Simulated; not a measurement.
# Atoms in Se

Se (space group Im3̄m, No. 229), with a = 3.417 Å. Cell and atoms were relaxed with r²SCAN with rVV10 dispersion.

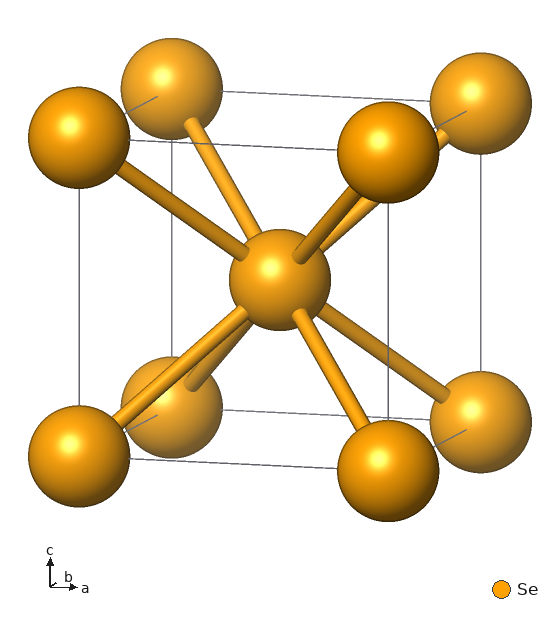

Thin lines mark the conventional cell.

Each Se has eight Se neighbours, 2.96 Å away, at the corners of a regular cube. The bonds link all atoms into one three-dimensional net.

The conventional cell holds 2 formula units in 39.9 Å³, which makes a density of 6.57 g/cm³. Se normally takes another structure (P3₁21).

The underlying crystal structure is not the ambient form of Se, or its cell was measured under non-ambient conditions.
